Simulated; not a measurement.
# The band structure of TlCl

TlCl, orthorhombic, space group Cmcm (No. 63); a = 4.094 Å, b = 11.586 Å and c = 4.569 Å. The plot shows bands computed with LDA (a plane-wave cutoff of 420 eV and 8 × 8 × 6 k-points). Dots are the computed points. Zero is the top of the valence band.

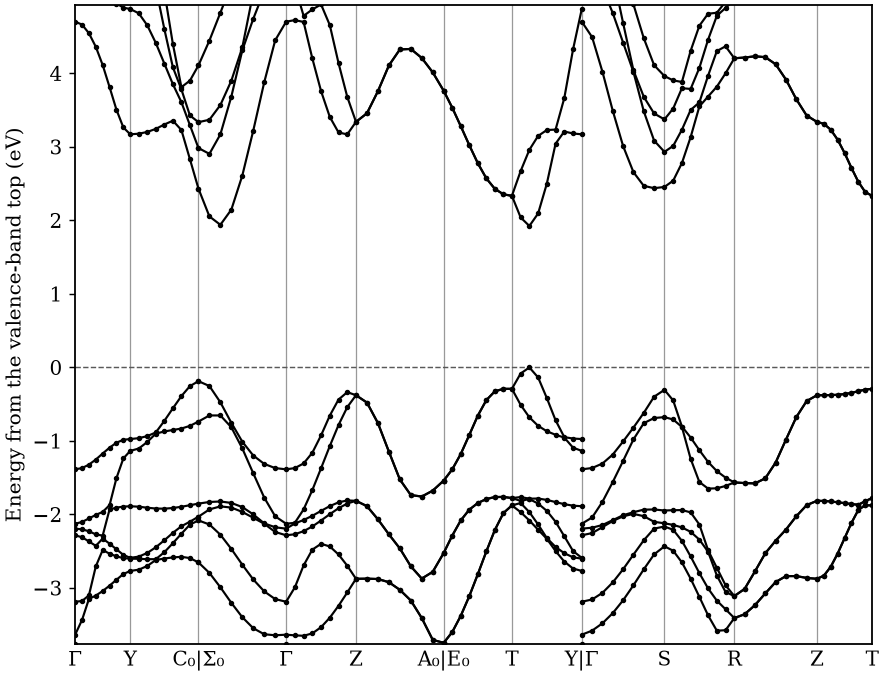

Both band edges lie between T and Y (about 25 % of the way from T) on this path. The gap is 1.92 eV and direct on this path, to within 0.01 eV. LDA as a rule gives too small a gap, so the measured one is probably larger. No spin–orbit coupling is included, which for Tl changes the bands noticeably. TlCl normally takes another structure (Pm3̄m).

| point | highest filled (eV) | lowest empty (eV) | difference (eV) |
| --- | --- | --- | --- |
| Γ | −1.39 | 4.70 | 6.09 |
| Y | −0.97 | 3.17 | 4.14 |
| C₀ | −0.19 | 2.43 | 2.62 |
| Σ₀ | −0.19 | 2.43 | 2.62 |
| Z | −0.38 | 3.34 | 3.72 |
| A₀ | −1.54 | 3.76 | 5.30 |
| E₀ | −1.54 | 3.76 | 5.30 |
| T | −0.29 | 2.33 | 2.62 |
| S | −0.31 | 2.46 | 2.76 |

What the underlying runs cost (LDA, TlCl, 4 atoms, k-mesh 8×8×6, cutoff 420 eV), all on 2 threads of Intel Xeon Platinum 8559C (Emerald Rapids), shared host:

| run | dense mesh | wall time |
| --- | --- | --- |
| cell relaxation | – | 15 s |
| SCF, dense-mesh levels and bands, from a saved state | 14×14×12 | 13 s |
